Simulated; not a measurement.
Molecular dynamics, with input and output: C2H5NOSi (part 1 of 2)

System: C2H5NOSi.
Method: RKS BLYP/def2-SVP.

The geometry comes from this level: PBE0-D4/def2-TZVP.

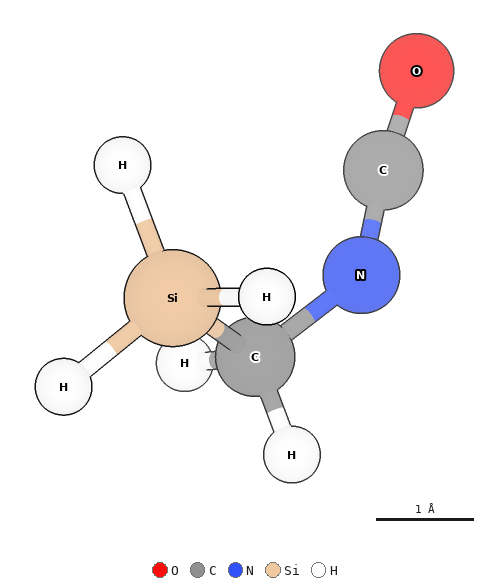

Fig. 1: The structure as given in the input (ball-and-stick view, seen at a tilt).

### The input
```yaml
crystal:
  periodic: [false, false, false]
  atoms:
    - {symbol: O, position_ang: [-1.838563, -2.568095, 0.807122]}
    - {symbol: C, position_ang: [-1.335359, -1.732640, 0.162914]}
    - {symbol: N, position_ang: [-0.931101, -0.870863, -0.560090]}
    - {symbol: C, position_ang: [0.254116, -0.114457, -0.833369]}
    - {symbol: Si, position_ang: [0.604502, 1.157697, 0.527890]}
    - {symbol: H, position_ang: [0.120196, 0.406990, -1.784233]}
    - {symbol: H, position_ang: [1.117492, -0.776980, -0.956814]}
    - {symbol: H, position_ang: [0.787487, 0.444357, 1.817892]}
    - {symbol: H, position_ang: [-0.538589, 2.097494, 0.637534]}
    - {symbol: H, position_ang: [1.842918, 1.905298, 0.183955]}
basis:
  gaussian: {orbitals: def2-SVP}
hamiltonian: {xc: {name: BLYP}}
md: {timestep: 1 fs, n_steps: 20, ensemble: nve, temperature: 300, initial_velocities: maxwell_boltzmann, seed: 766}
```

Run on 4 threads of Arm Neoverse V2, 23 GiB of memory available, shared host.

Command:
```bash
dft run in.yaml --threads 4 --pin off --events-out ev --progress --plain --max-ram 10444MiB
```

### What the program printed
```
Functional definition: BLYP
  name "BLYP"
  cite "Becke, Phys. Rev. A 38, 3098 (1988) doi:10.1103/PhysRevA.38.3098"
  cite "Lee, Yang & Parr, Phys. Rev. B 37, 785 (1988) doi:10.1103/PhysRevB.37.785"
  parameter beta = 0.0042
  parameter a = 0.04918
  parameter b = 0.132
  parameter c = 0.2533
  parameter d = 0.349
  exchange = b88_x(beta = beta)
  correlation = lyp_c(a = a, b = b, c = c, d = d)
1117 factors; their error is unknown
mean field evaluation 1: about -13552.7825 eV, gradient 6.3e1 eV
mean field evaluation 2: about -13537.4522 eV, gradient 1.0e2 eV
mean field evaluation 4: about -13560.7908 eV, gradient 1.6e1 eV
mean field evaluation 8: about -13561.2804 eV, gradient 3.1e-1 eV
mean field evaluation 16: about -13561.2141 eV, gradient 1.4e-4 eV
mean field -13561.21413773 eV, -498.3654274405 hartree, gradient 3.1e-5 eV, S^2 0.000000; 0 other end points of the search recorded, 0 dependent functions left out
the calculation of the forces begins
reference -13561.21445585 eV, -498.3654391314 hartree; 23, 23 occupied and 76, 76 virtual orbitals, 1117 factors
md step     0: t =     0.00 fs  T =   300.0 K  F+E_penalty+E_count = -13561.21413773 eV  E_kin = 0.310224 eV  conserved = -13560.90391373 eV  (28 SCF iters)
these checks for a lower state are left out or cut short: starts, cluster_reference, orbital_swaps, neighbouring_geometries, increment
1117 factors; their error is unknown
mean field -13561.22019928 eV, -498.3656501983 hartree, gradient 2.5e-5 eV, S^2 0.000000; 0 other end points of the search recorded, 0 dependent functions left out
[... from here on the field's lines of each further geometry are left out, up to the last ...]
md step     1: t =     1.00 fs  T =   305.5 K  F+E_penalty+E_count = -13561.22019928 eV  E_kin = 0.315890 eV  conserved = -13560.90430959 eV  (32 SCF iters)
md step     2: t =     2.00 fs  T =   292.5 K  F+E_penalty+E_count = -13561.20642333 eV  E_kin = 0.302444 eV  conserved = -13560.90397910 eV  (32 SCF iters)
md step     3: t =     3.00 fs  T =   265.2 K  F+E_penalty+E_count = -13561.17747375 eV  E_kin = 0.274243 eV  conserved = -13560.90323118 eV  (32 SCF iters)
md step     4: t =     4.00 fs  T =   234.0 K  F+E_penalty+E_count = -13561.14463754 eV  E_kin = 0.241974 eV  conserved = -13560.90266319 eV  (32 SCF iters)
md step     5: t =     5.00 fs  T =   207.1 K  F+E_penalty+E_count = -13561.11679296 eV  E_kin = 0.214194 eV  conserved = -13560.90259940 eV  (33 SCF iters)
md step     6: t =     6.00 fs  T =   185.8 K  F+E_penalty+E_count = -13561.09511636 eV  E_kin = 0.192168 eV  conserved = -13560.90294865 eV  (33 SCF iters)
md step     7: t =     7.00 fs  T =   165.5 K  F+E_penalty+E_count = -13561.07443901 eV  E_kin = 0.171160 eV  conserved = -13560.90327883 eV  (33 SCF iters)
md step     8: t =     8.00 fs  T =   142.2 K  F+E_penalty+E_count = -13561.05012378 eV  E_kin = 0.147050 eV  conserved = -13560.90307338 eV  (33 SCF iters)
md step     9: t =     9.00 fs  T =   119.3 K  F+E_penalty+E_count = -13561.02571410 eV  E_kin = 0.123390 eV  conserved = -13560.90232367 eV  (33 SCF iters)
md step    10: t =    10.00 fs  T =   107.2 K  F+E_penalty+E_count = -13561.01260781 eV  E_kin = 0.110841 eV  conserved = -13560.90176701 eV  (33 SCF iters)
md step    11: t =    11.00 fs  T =   113.3 K  F+E_penalty+E_count = -13561.01916608 eV  E_kin = 0.117141 eV  conserved = -13560.90202551 eV  (33 SCF iters)
md step    12: t =    12.00 fs  T =   134.3 K  F+E_penalty+E_count = -13561.04166931 eV  E_kin = 0.138863 eV  conserved = -13560.90280660 eV  (33 SCF iters)
md step    13: t =    13.00 fs  T =   159.5 K  F+E_penalty+E_count = -13561.06834482 eV  E_kin = 0.164949 eV  conserved = -13560.90339586 eV  (33 SCF iters)
md step    14: t =    14.00 fs  T =   180.3 K  F+E_penalty+E_count = -13561.08995106 eV  E_kin = 0.186479 eV  conserved = -13560.90347207 eV  (33 SCF iters)
md step    15: t =    15.00 fs  T =   195.1 K  F+E_penalty+E_count = -13561.10501168 eV  E_kin = 0.201797 eV  conserved = -13560.90321465 eV  (33 SCF iters)
md step    16: t =    16.00 fs  T =   207.1 K  F+E_penalty+E_count = -13561.11720469 eV  E_kin = 0.214174 eV  conserved = -13560.90303020 eV  (32 SCF iters)
md step    17: t =    17.00 fs  T =   218.4 K  F+E_penalty+E_count = -13561.12906229 eV  E_kin = 0.225828 eV  conserved = -13560.90323419 eV  (30 SCF iters)
md step    18: t =    18.00 fs  T =   226.0 K  F+E_penalty+E_count = -13561.13742303 eV  E_kin = 0.233724 eV  conserved = -13560.90369913 eV  (33 SCF iters)
md step    19: t =    19.00 fs  T =   224.2 K  F+E_penalty+E_count = -13561.13572227 eV  E_kin = 0.231872 eV  conserved = -13560.90385050 eV  (33 SCF iters)
the calculation of the forces begins
reference -13561.12267278 eV, -498.3620661657 hartree; 23, 23 occupied and 76, 76 virtual orbitals, 1117 factors
1117 factors; their error is unknown
mean field evaluation 192: about -13561.1224 eV, gradient 2.6e-3 eV
mean field -13561.12234974 eV, -498.3620542941 hartree, gradient 1.7e-5 eV, S^2 0.000000; 1 other end points of the search recorded, 0 dependent functions left out
the calculation of the forces begins
reference -13561.12267278 eV, -498.3620661657 hartree; 23, 23 occupied and 76, 76 virtual orbitals, 1117 factors
md step    20: t =    20.00 fs  T =   211.8 K  F+E_penalty+E_count = -13561.12234974 eV  E_kin = 0.218980 eV  conserved = -13560.90336943 eV  (29 SCF iters)
```

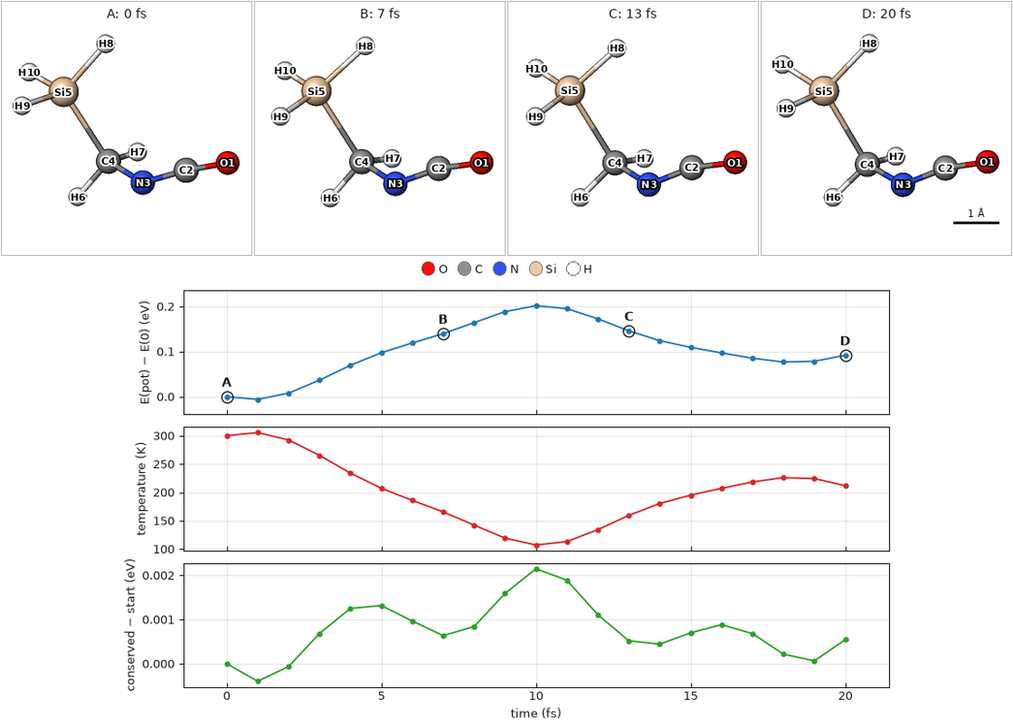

Fig. 2: Frames of the molecular dynamics (ball-and-stick, seen at a tilt) above the curves, on which the letters mark them. The trajectory kept here has 21 frames over 20 fs. The temperature starts at 300 K, ranges from 107 to 305 K and averages 180 K over the second half. The potential energy ends 0.092 eV above its first value. The conserved quantity stays within 0.0025 eV. After an unweighted best fit of the last frame on the first, the root-mean-square displacement is 0.12 Å, and H10 has moved furthest (0.20 Å).

```
Total energy: -13561.12267278 eV, -498.3620661657 hartree
Atom 0 at    -1.851139    -2.562889     0.840154 Å, force    -0.352434    -0.500079     0.730837 eV/Å
Atom 1 at    -1.328184    -1.713487     0.212446 Å, force     0.437702     0.534922    -1.155587 eV/Å
Atom 2 at    -0.945453    -0.886727    -0.606779 Å, force     1.128950     0.560086    -0.199784 eV/Å
Atom 3 at     0.302245    -0.112568    -0.943488 Å, force    -0.983445    -0.142193     1.962462 eV/Å
Atom 4 at     0.601488     1.149720     0.554895 Å, force    -0.082350    -0.541843     0.301122 eV/Å
Atom 5 at     0.115733     0.503895    -1.817155 Å, force    -0.170207     0.150945    -0.715156 eV/Å
Atom 6 at     1.172481    -0.767857    -1.109157 Å, force     0.062058    -0.219285    -0.134168 eV/Å
Atom 7 at     0.718502     0.367340     1.884295 Å, force     0.050077     0.293578    -0.679807 eV/Å
Atom 8 at    -0.621478     1.995748     0.644667 Å, force    -0.151479     0.070689    -0.013730 eV/Å
Atom 9 at     1.768281     2.087360     0.389700 Å, force     0.061128    -0.206820    -0.096189 eV/Å
Dipole moment:     0.428150     0.294967    -0.230004 e Å
```

### Trajectory as extended XYZ (Å, eV, eV/Å), 21 frames, from step=0 to step=20
```
10
Properties=species:S:1:pos:R:3:forces:R:3 step=0 time_fs=0.0 energy=-13561.21414 temperature=300.0
O    -1.8386   -2.5681    0.8071   -0.8999  -1.4705   1.1208
C    -1.3354   -1.7326    0.1629    0.0410  -0.1186   0.1320
N    -0.9311   -0.8709   -0.5601    0.3248   1.1062  -1.0489
C     0.2541   -0.1145   -0.8334   -0.1658   0.0512   0.0376
Si    0.6045    1.1577    0.5279    0.1183   0.2205   0.1344
H     0.1202    0.4070   -1.7842    0.0213   0.3116  -0.5054
H     1.1175   -0.7770   -0.9568    0.4983  -0.3117  -0.0928
H     0.7875    0.4444    1.8179    0.0330  -0.1122   0.2261
H    -0.5386    2.0975    0.6375   -0.1928   0.1713   0.0314
H     1.8429    1.9053    0.1840    0.2217   0.1522  -0.0353
10
Properties=species:S:1:pos:R:3:forces:R:3 step=1 time_fs=1.0 energy=-13561.22020 temperature=305.5
O    -1.8393   -2.5684    0.8079   -0.8830  -1.4296   1.1198
C    -1.3338   -1.7304    0.1685    0.1779   0.1576  -0.1513
N    -0.9306   -0.8700   -0.5649    0.1296   0.7835  -0.7368
C     0.2560   -0.1154   -0.8348   -0.0655   0.1416  -0.4396
Si    0.6037    1.1602    0.5306    0.2896  -0.3265   0.1835
H     0.1158    0.4096   -1.7993    0.0670   0.1458  -0.0936
H     1.1127   -0.7901   -0.9852    0.3945  -0.1694  -0.0044
H     0.7941    0.4114    1.8180   -0.0299   0.0891   0.0249
H    -0.5546    2.0636    0.6108   -0.3197   0.3601   0.1137
H     1.8483    1.8885    0.1837    0.2394   0.2478  -0.0163
10
Properties=species:S:1:pos:R:3:forces:R:3 step=2 time_fs=2.0 energy=-13561.20642 temperature=292.5
O    -1.8406   -2.5695    0.8093   -0.7986  -1.2768   1.0326
C    -1.3322   -1.7280    0.1739    0.2600   0.3499  -0.3791
N    -0.9301   -0.8687   -0.5702   -0.0761   0.4309  -0.3979
C     0.2578   -0.1162   -0.8366    0.1365   0.1497  -0.9254
Si    0.6031    1.1627    0.5335    0.4312  -0.7651   0.2189
H     0.1120    0.4136   -1.8152    0.1159  -0.0208   0.3087
H     1.1117   -0.8048   -1.0137    0.1860   0.0562   0.1064
H     0.8005    0.3792    1.8184   -0.0910   0.2857  -0.1595
H    -0.5736    2.0332    0.5852   -0.3720   0.4791   0.1817
H     1.8559    1.8742    0.1833    0.2081   0.3111   0.0137
10
Properties=species:S:1:pos:R:3:forces:R:3 step=3 time_fs=3.0 energy=-13561.17747 temperature=265.2
O    -1.8424   -2.5714    0.8113   -0.6443  -1.0102   0.8604
C    -1.3303   -1.7253    0.1790    0.2634   0.4140  -0.5172
N    -0.9296   -0.8670   -0.5758   -0.2624   0.0942  -0.0696
C     0.2597   -0.1169   -0.8392    0.3591   0.0951  -1.2993
Si    0.6025    1.1648    0.5363    0.5054  -1.0576   0.2106
H     0.1093    0.4174   -1.8282    0.1497  -0.1341   0.5956
H     1.1124   -0.8189   -1.0412   -0.0363   0.2899   0.2258
H     0.8059    0.3498    1.8173   -0.1435   0.4538  -0.2964
H    -0.5962    2.0074    0.5614   -0.3201   0.5128   0.2368
H     1.8656    1.8628    0.1830    0.1290   0.3420   0.0532
10
Properties=species:S:1:pos:R:3:forces:R:3 step=4 time_fs=4.0 energy=-13561.14464 temperature=234.0
O    -1.8446   -2.5739    0.8138   -0.4300  -0.6477   0.6195
C    -1.3282   -1.7223    0.1837    0.1850   0.3408  -0.5579
N    -0.9292   -0.8652   -0.5814   -0.4096  -0.1968   0.2229
C     0.2619   -0.1175   -0.8428    0.5318   0.0180  -1.4896
Si    0.6022    1.1666    0.5393    0.4975  -1.2044   0.1425
H     0.1080    0.4199   -1.8355    0.1580  -0.1692   0.7169
H     1.1128   -0.8303   -1.0665   -0.1982   0.4656   0.3339
H     0.8100    0.3247    1.8133   -0.1830   0.5773  -0.3698
H    -0.6219    1.9865    0.5398   -0.1663   0.4703   0.2832
H     1.8765    1.8546    0.1832    0.0147   0.3461   0.0984
10
Properties=species:S:1:pos:R:3:forces:R:3 step=5 time_fs=5.0 energy=-13561.11679 temperature=207.1
O    -1.8470   -2.5768    0.8168   -0.1763  -0.2241   0.3372
C    -1.3260   -1.7191    0.1880    0.0401   0.1529  -0.5165
N    -0.9292   -0.8636   -0.5869   -0.5079  -0.4274   0.4659
C     0.2646   -0.1180   -0.8476    0.6132  -0.0505  -1.4629
Si    0.6020    1.1680    0.5423    0.4187  -1.2331   0.0107
H     0.1083    0.4208   -1.8359    0.1366  -0.1193   0.6591
H     1.1114   -0.8373   -1.0886   -0.2591   0.5435   0.4122
H     0.8124    0.3052    1.8058   -0.2068   0.6469  -0.3738
H    -0.6491    1.9700    0.5209    0.0569   0.3789   0.3242
H     1.8875    1.8498    0.1844   -0.1155   0.3322   0.1437
```

The run behind this (10 atoms in its input) took 18 s of wall time on 4 threads of Arm Neoverse V2. The machine was shared with other jobs. The program was a development build.
